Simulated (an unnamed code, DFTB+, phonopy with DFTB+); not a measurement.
## CsHgF3 (Pm-3m): a ladder of cost for phonons

What does a cheap method lose on the vibrations of CsHgF3 (Pm-3m)?

Main program and level: unnamed code; DFT LDA, scalar-relativistic, plane waves, PAW (first level).

## 1. The structure

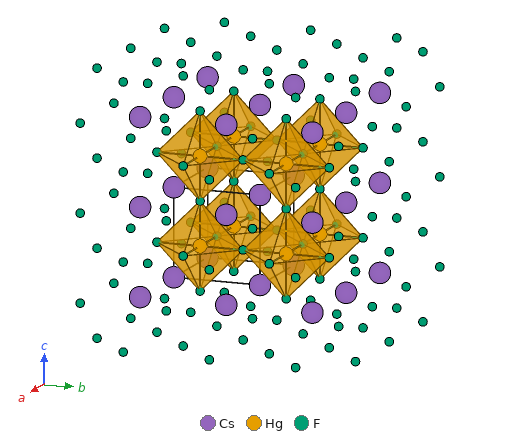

The cell as given, slightly off an axis (caesium purple, mercury orange, fluorine teal). 2×2×2 cells are drawn. Some periodic images of atoms are drawn too.

## 2. A probe with smearing

A cheap run with smearing and empty bands tells whether the crystal has a gap, which sets the smearing width and the k meshes later on.

input.yaml

```yaml
crystal:
  lattice:
    - [4.57, 0.0, 0.0]
    - [0.0, 4.57, 0.0]
    - [0.0, 0.0, 4.57]
  atoms:
    - { symbol: Cs, position: [0.0, 0.0, 0.0] }
    - { symbol: Hg, position: [0.5, 0.5, 0.5] }
    - { symbol: F, position: [0.0, 0.5, 0.5] }
    - { symbol: F, position: [0.5, 0.0, 0.5] }
    - { symbol: F, position: [0.5, 0.5, 0.0] }
kpoints:
  mp_grid: { grid: [4, 4, 4] }
hamiltonian:
  xc: lda
scf:
  occupations: { method: gaussian, width: 0.1 }
output:
  forces: true
  stress: true
  eigenvalues: true
```

Command:

```bash
> dft run input.yaml --threads 2 --pin off --max-ram 5120MiB --backend cpu --events-out ev --progress --plain --runs-dir out
```

Numbers of over 12 decimals in the logs are rounded to 6 here.

Output:

```text
Engine: dft, x86_64-unknown-linux-gnu
Pseudopotentials: kind: paw
Pseudopotential: Cs, paw, valence charge 9, recommended cutoff 420 eV (normal), Cs.paw
Pseudopotential: Hg, paw, valence charge 20, recommended cutoff 420 eV (normal), Hg.paw
Pseudopotential: F, paw, valence charge 7, recommended cutoff 420 eV (normal), F.paw
Functional definition: SPW92
  exchange = slater_x
  correlation = pw_c
Crystal: 5 atoms, lattice volume = 95.444 Å³
Basis set: ecut = 420 eV, 1863 PW (Γ)
Bands: 30, of which v1, the nominal top of the filled ones, is band 25 counted from 1 (24 counted from 0)
Symmetry: 48 space group operations
Space group: Pm-3m (ITA 221), of the structure as read, at distance tolerance 4.6e-5 Å
k-points: 10 of 64
Non-local potential: Cs, projectors of the file, l = 0: 3, l = 1: 2, l = 2: 2, l = 3: 2
Non-local potential: Hg, projectors of the file, l = 0: 3, l = 1: 2, l = 2: 2, l = 3: 1
[...]
--- Forces (eV/Å), atoms counted from 1 ---
  atom   1  Cs    -0.00000000     0.00000000     0.00000000
  atom   2  Hg     0.00000000    -0.00000000     0.00000000
  atom   3  F      0.00000000    -0.00000000    -0.00000000
  atom   4  F      0.00000000    -0.00000000    -0.00000000
  atom   5  F      0.00000000    -0.00000000     0.00000000
  max |Σ_I F_I| component: 3.72e-28 eV/Å
--- Stress (GPa, compression-positive) ---
       -3.293500       0.000000       0.000000
        0.000000      -3.293500       0.000000
        0.000000       0.000000      -3.293500
  P = ⅓ Tr σ = -3.2935 GPa (-32.935 kbar)
--- Band table (eV; the first three rows and the last of 10) ---
  k-point 0: bands = [... 21 lower, 2.8751, 3.1535, 3.1535, 3.1535, 5.7520, 11.7226, 11.7226, 12.9251, ... 1 higher]
  k-point 1: bands = [... 21 lower, 2.9011, 3.0172, 3.2338, 3.2338, 6.9524, 11.9898, 12.0824, 13.4167, ... 1 higher]
  k-point 2: bands = [... 21 lower, 2.8352, 3.2666, 3.3970, 3.3970, 8.4177, 11.3878, 12.4867, 13.6807, ... 1 higher]
  k-point 9: bands = [... 21 lower, 3.6114, 3.6114, 5.3099, 5.3099, 10.7046, 11.2005, 11.2005, 11.2005, ... 1 higher]
[key lines of the parts left out:]
SCF converged after 7 iterations
Free energy (F): -21410.170113 eV
Fermi energy:    5.555788 eV
```

Run time: 1.8 s. Hardware: 2 threads of Intel Xeon Platinum 8488C (Sapphire Rapids), shared host; peak memory 0.39 GiB; 3.1 s of CPU time.

Worked out from the results:

```yaml
pressure: -3.294 GPa
volume_per_atom: 19.09 Å³
gap_on_the_k_mesh: 0.4421 eV
```

A gap of 0.44 eV opens on this mesh, so the crystal is taken as an insulator; the start stands at -3.3 GPa.

## 3. Relaxation

Harmonic phonons need atoms free of forces, and the cell at zero pressure is wanted, so the reference level first brings cell and atoms to rest.

input.yaml, the sections that differ from step 2:

```yaml
kpoints:
  mp_grid: { grid: [8, 8, 8] }
scf:
  occupations: { method: gaussian, width: 0.02 }
relax:
  adjacent_minimum: "off"
  f_tol: 0.005
  max_steps: 80
  cell: { stress_tol: 0.05 }
# crystal, hamiltonian, output: as in step 2
```

Output:

```text
[...]
Crystal: 5 atoms, lattice volume = 95.444 Å³
Basis set: ecut = 420 eV, 1863 PW (Γ)
Bands: 30, of which v1, the nominal top of the filled ones, is band 25 counted from 1 (24 counted from 0)
Symmetry: 48 space group operations
[...]
k-points: 35 of 512
[...]
SCF iter   1: F=—  HF=-21410.227921 eV  |F-HF|=—  |Δ(HF+E_count)|=         —  Δρ=1.74e-2  dr2=2.14e-1  ethr=1.77e-3  ⟨swp⟩=6.9  Hψ=4572  notcnv=0
[...]
SCF iter   7: F=-21410.170322 eV  HF=-21410.170322 eV  |F-HF|=8.08e-9  |Δ(HF+E_count)|=   3.24e-8  Δρ=5.21e-6  dr2=2.31e-8  ethr=2.00e-10  ⟨swp⟩=8.8  Hψ=4464  notcnv=0
SCF 1 converged in 7 iterations: F = -21410.170322 eV  dr2 = 2.31e-8
[...]
relax step   1: F+E_penalty+E_count = -21410.17032190 eV  Δ(F+E_penalty+E_count) = +0.000e0 eV  max|allowed force component| = 3.389e-28 eV/Å  Δτ_max = 0.0000 Å  P = -3.293 GPa  Ω = 95.444 Å³  (7 SCF iters, dr2 threshold 1.00e-7 eV, accepted)
[...]
relax step   2: F+E_penalty+E_count = -21410.23779078 eV  Δ(F+E_penalty+E_count) = -6.747e-2 eV  max|allowed force component| = 4.260e-30 eV/Å  Δτ_max = 0.0000 Å  P = +0.891 GPa  Ω = 89.732 Å³  energy of the carried Pulay correction = +2.051e-2 eV  (6 SCF iters, dr2 threshold 5.00e-7 eV, accepted)
[...]
relax step   4: F+E_penalty+E_count = -21410.23679346 eV  Δ(F+E_penalty+E_count) = -3.589e-4 eV  max|allowed force component| = 2.396e-29 eV/Å  Δτ_max = 0.0000 Å  P = -0.001 GPa  Ω = 90.798 Å³  energy of the carried Pulay correction = +1.658e-2 eV  (4 SCF iters, dr2 threshold 1.44e-8 eV, accepted)
[...]
relax step   6: F+E_penalty+E_count = -21410.22547587 eV  Δ(F+E_penalty+E_count) = -1.395e-3 eV  max|allowed force component| = 8.099e-30 eV/Å  Δτ_max = 0.0000 Å  P = -0.006 GPa  Ω = 90.487 Å³  energy of the carried Pulay correction = +1.138e-3 eV  (5 SCF iters, dr2 threshold 1.66e-7 eV, accepted)
[...]
relax step   7: F+E_penalty+E_count = -21410.22397676 eV  Δ(F+E_penalty+E_count) = +1.499e-3 eV  max|allowed force component| = 8.388e-30 eV/Å  Δτ_max = 0.0000 Å  P = -0.019 GPa  Ω = 90.487 Å³  stress off target by 1.94e-2 GPa  SCF on the basis re-selected at this cell (its energy is not comparable with the rows above)  (5 SCF iters)
[...]
SCF converged after 5 iterations
Free energy (F): -21410.223977 eV
[...]
Internal energy: -21410.223977 eV  (E = F + TS)
E sigma→0 (E₀):  -21410.223977 eV
Fermi energy:    6.457869 eV
[...]
--- Stress (GPa, compression-positive) ---
       -0.019391      -0.000000       0.000000
        0.000000      -0.019391      -0.000000
        0.000000      -0.000000      -0.019391
  P = ⅓ Tr σ = -0.0194 GPa (-0.194 kbar)
--- Band table (eV; the first three rows and the last of 35) ---
  k-point 0: bands = [... 21 lower, 3.3943, 3.7483, 3.7483, 3.7483, 6.6708, 12.3585, 12.3585, 13.9046, ... 1 higher]
  k-point 1: bands = [... 21 lower, 3.4307, 3.6679, 3.7569, 3.7569, 7.0223, 12.4683, 12.5504, 13.9443, ... 1 higher]
  k-point 2: bands = [... 21 lower, 3.4369, 3.7814, 3.8472, 3.8472, 7.9164, 12.7470, 12.7736, 14.3171, ... 1 higher]
  k-point 34: bands = [... 21 lower, 4.3367, 4.3367, 6.2427, 6.2427, 11.8458, 11.9444, 11.9444, 11.9444, ... 1 higher]
--- Relaxed structure (5 steps of the walk, 5 accepted, 2 SCFs on fresh bases) ---
  F+E_penalty+E_count = -21410.22397676 eV   max|allowed force component| = 8.388e-30 eV/Å   (the final SCF, on the basis selected at the relaxed cell)
  cell:  # Å, volume = 90.4870 Å³
    - [4.489474, 0, 0]
    - [0, 4.489474, 0.0]
    - [0, 0, 4.489474]
  atoms:
    - { symbol: Cs, position: [0, 0, 0] }
    - { symbol: Hg, position: [0.5, 0.5, 0.5] }
    - { symbol: F, position: [0, 0.5, 0.5] }
    - { symbol: F, position: [0.5, 0, 0.5] }
    - { symbol: F, position: [0.5, 0.5, 0] }
```

It took 28 s on 2 threads; peak memory 0.47 GiB.

Relaxation path:

| step | energy less that of the first step (eV) | largest force component (eV/Å) | pressure (GPa) | volume (Å³) |
| --- | --- | --- | --- | --- |
| 1 | 0.0000 | 0.0000 | -3.29 | 95.44 |
| 2 | -0.0675 | 0.0000 | 0.89 | 89.73 |
| 3 | -0.0661 | 0.0000 | -0.08 | 90.89 |
| 4 | -0.0665 | 0.0000 | 0.00 | 90.80 |
| 5* | -0.0538 | 0.0000 | -0.26 | 90.80 |
| 6 | -0.0552 | 0.0000 | -0.01 | 90.49 |
| 7* | -0.0537 | 0.0000 | -0.02 | 90.49 |

Relaxation steps marked * repeat the geometry before them on a plane-wave basis chosen anew for their cell, so energy and pressure can jump there.

The run keeps the 48 symmetry operations that it works with, so distortions that break them were not tested.

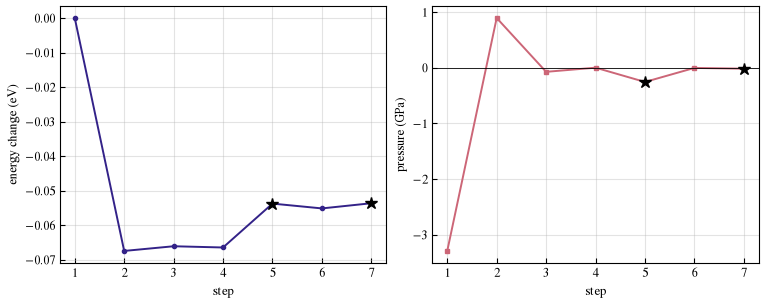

Energy and pressure along the relaxation. Stars mark steps on a basis chosen anew.

```
conventional cell, symmetrised  before  after  change
                         a (Å)   4.570  4.489  -1.8 %
                         b (Å)   4.570  4.489  -1.8 %
                         c (Å)   4.570  4.489  -1.8 %
              volume (Å³/atom)   19.09  18.10  -5.2 %
```

Final coordinates:

```xyz
5
Lattice="4.4895 0.0000 0.0000 0.0000 4.4895 0.0000 0.0000 0.0000 4.4895" Properties=species:S:1:pos:R:3 pbc="T T T"
Cs    0.0000    0.0000    0.0000
Hg    2.2447    2.2447    2.2447
F     0.0000    2.2447    2.2447
F     2.2447    0.0000    2.2447
F     2.2447    2.2447    0.0000
```

Numbers from this step:

* pressure: -0.01939 GPa
* gap on the k-mesh: 0.4281 eV
* volume per atom: 18.10 Å³

## 4. Tight relaxation

Linear response wants forces and stress near zero, so the relaxation is tightened. Mesh or smearing change with it, which can move the cell a little.

input.yaml

```yaml
crystal:
  lattice:
    - [4.4894737257, 0.0, 0.0]
    - [0.0, 4.4894737257, 0.0]
    - [0.0, 0.0, 4.4894737257]
  atoms:
    - { symbol: Cs, position: [0.0, 0.0, 0.0] }
    - { symbol: Hg, position: [0.5, 0.5, 0.5] }
    - { symbol: F, position: [0.0, 0.5, 0.5] }
    - { symbol: F, position: [0.5, 0.0, 0.5] }
    - { symbol: F, position: [0.5, 0.5, 0.0] }
kpoints:
  mp_grid: { grid: [8, 8, 8] }
hamiltonian:
  xc: lda
scf:
  occupations: { method: fixed }
output:
  forces: true
  stress: true
  eigenvalues: true
relax:
  adjacent_minimum: "off"
  f_tol: 0.001
  max_steps: 60
  cell: { stress_tol: 0.01 }
```

Output:

```text
[...]
Crystal: 5 atoms, lattice volume = 90.487 Å³
Basis set: ecut = 420 eV, 1791 PW (Γ)
Bands: 30, of which v1, the nominal top of the filled ones, is band 25 counted from 1 (24 counted from 0)
Symmetry: 48 space group operations
[...]
k-points: 35 of 512
[...]
SCF iter   1: F=—  HF=-21410.280572 eV  |F-HF|=—  |Δ(HF+E_count)|=         —  Δρ=1.76e-2  dr2=2.06e-1  ethr=1.77e-3  ⟨swp⟩=4.9  Hψ=3771  notcnv=0  defer=83
[...]
SCF iter   7: F=-21410.223977 eV  HF=-21410.223977 eV  |F-HF|=7.44e-9  |Δ(HF+E_count)|=   4.31e-8  Δρ=5.14e-6  dr2=2.08e-8  ethr=2.00e-10  ⟨swp⟩=9.9  Hψ=5126  notcnv=0
SCF 1 converged in 7 iterations: F = -21410.223977 eV  dr2 = 2.08e-8
[...]
relax step   1: F+E_penalty+E_count = -21410.22397675 eV  Δ(F+E_penalty+E_count) = +0.000e0 eV  max|allowed force component| = 2.351e-29 eV/Å  Δτ_max = 0.0000 Å  P = -0.019 GPa  Ω = 90.487 Å³  (7 SCF iters, dr2 threshold 1.00e-7 eV, accepted)
[...]
relax step   2: F+E_penalty+E_count = -21410.22408345 eV  Δ(F+E_penalty+E_count) = -1.067e-4 eV  max|allowed force component| = 7.678e-29 eV/Å  Δτ_max = 0.0000 Å  P = +0.005 GPa  Ω = 90.459 Å³  energy of the carried Pulay correction = +1.054e-4 eV  (5 SCF iters, dr2 threshold 9.33e-10 eV, accepted)
[...]
relax step   3: F+E_penalty+E_count = -21410.22408345 eV  Δ(F+E_penalty+E_count) = -8.731e-11 eV  max|allowed force component| = 4.376e-29 eV/Å  Δτ_max = 0.0000 Å  P = +0.003 GPa  Ω = 90.459 Å³  stress off target by 2.67e-3 GPa  SCF on the basis re-selected at this cell (its energy is not comparable with the rows above)  (5 SCF iters)
basis re-selected at this cell: Δ(F+E_penalty+E_count) = -8.731e-11 eV, ΔP = -0.002 GPa vs the last step (what re-selecting the basis moved, of the pressure what is left beyond the Pulay correction that the steps carried, after the strain that the cell walked since its last selection, with what the two solves' SCF thresholds leave and, on support functions, any second-order correction that the steps lacked; it is no  [...]
SCF converged after 5 iterations
Free energy (F): -21410.224083 eV
[...]
Internal energy: -21410.224083 eV  (E = F + TS)
E sigma→0 (E₀):  -21410.224083 eV
Fermi energy:    6.248302 eV
[...]
--- Stress (GPa, compression-positive) ---
        0.002674       0.000000       0.000000
        0.000000       0.002674       0.000000
        0.000000       0.000000       0.002674
  P = ⅓ Tr σ = 0.0027 GPa (0.027 kbar)
--- Band table (eV; the first three rows and the last of 35) ---
  k-point 0: bands = [... 21 lower, 3.3975, 3.7519, 3.7519, 3.7519, 6.6763, 12.3623, 12.3623, 13.9105, ... 1 higher]
  k-point 1: bands = [... 21 lower, 3.4339, 3.6716, 3.7605, 3.7605, 7.0279, 12.4722, 12.5543, 13.9502, ... 1 higher]
  k-point 2: bands = [... 21 lower, 3.4401, 3.7861, 3.8509, 3.8509, 7.9222, 12.7510, 12.7783, 14.3226, ... 1 higher]
  k-point 34: bands = [... 21 lower, 4.3411, 4.3411, 6.2483, 6.2483, 11.8527, 11.9488, 11.9488, 11.9488, ... 1 higher]
--- Relaxed structure (2 steps of the walk, 2 accepted, 1 SCFs on fresh bases) ---
[...]
cell:  # Å, volume = 90.4588 Å³
    - [4.489007, 0, 0.0]
    - [0, 4.489007, 0.0]
    - [0.0, 0.0, 4.489007]
  atoms:
    - { symbol: Cs, position: [0, 0, 0] }
    - { symbol: Hg, position: [0.500000, 0.500000, 0.500000] }
    - { symbol: F, position: [0, 0.500000, 0.500000] }
    - { symbol: F, position: [0.500000, 0, 0.500000] }
    - { symbol: F, position: [0.500000, 0.500000, 0] }
```

Elapsed: 12 s, on 2 threads; peak memory 0.43 GiB.

Little changed from the start: no atom moved by 0.005 Å and no cell edge by 0.1 %.

Numbers from this step:

| Property | Result |
| --- | --- |
| pressure | 0.002674 GPa |
| gap on the k-mesh | 0.4280 eV |
| volume per atom | 18.09 Å³ |

The pressure is down to 0.003 GPa, small enough for phonons.

(Continued in part 2 of 3.)

[Host names and launcher messages were left out of these logs when they were recorded.]

[Logs are printed without paths, hosts, clocks, repeated set-up lines and the standing remarks that a program may print on its own settings, such as how far it seeks lower states.]

[Hosts, paths, dates, database ids (printed as entryN), source tags and the programs' standing remarks are cut or masked in the printed files.]
